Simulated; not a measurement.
# Monte Carlo for the magnet NiCl₂

NiCl₂ in the trigonal space group R3̄m, with a = 3.543 Å and c = 17.335 Å. Exchange couplings were calculated with the PBE+U functional (a plane-wave cutoff of 420 eV and 4 × 8 × 8 k-points for the magnetic cell of 6 atoms), with U = 6 eV on Ni d, in the antiferromagnetic state. A classical Heisenberg model with these couplings (pairs out to 7.9 Å, 432 spins in a periodic cell) was then sampled by Monte Carlo. The order parameter is 1 when all spins follow the pattern of the state that the couplings come from.

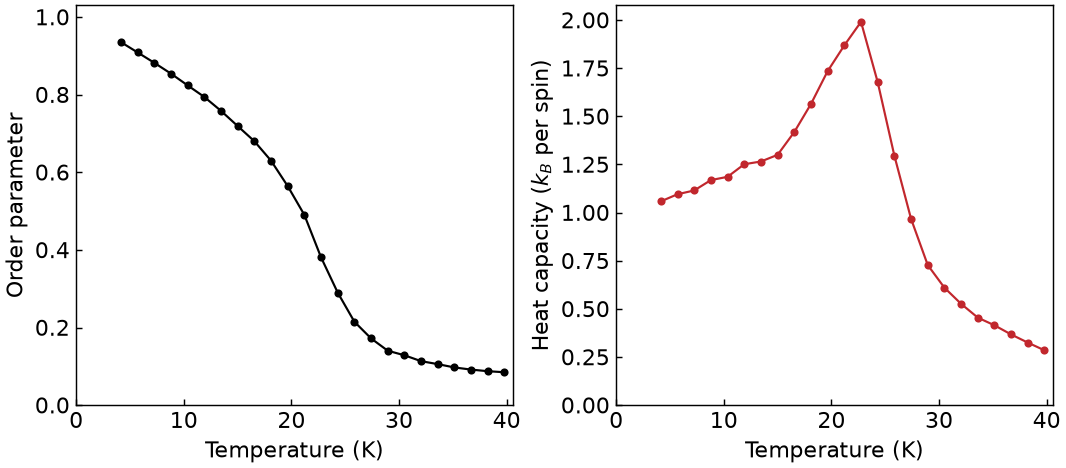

**At what temperature does the order melt in this model?** The heat capacity is highest at 23 K, and the order parameter falls through one half at 21 K.

**Mean-field theory with the same couplings gives 35 K. How far is that from the simulation, and why?** It lies 52 % above the peak. Mean-field theory leaves out fluctuations; the small cell also moves the peak down by a few per cent.

Above the transition the order parameter doesn't drop to zero, because the cell holds only 432 spins. Whether the real crystal orders in this way isn't compared here.

Cost of the run (SCF, exchange couplings and bands, from a saved state, PBE+U, spin-polarised, NiCl2, 6 atoms, k-mesh 4×8×8, cutoff 420 eV): 41 min of wall time on 4 threads of Arm Neoverse N1, shared host. The earlier runs whose files it reads are not counted.
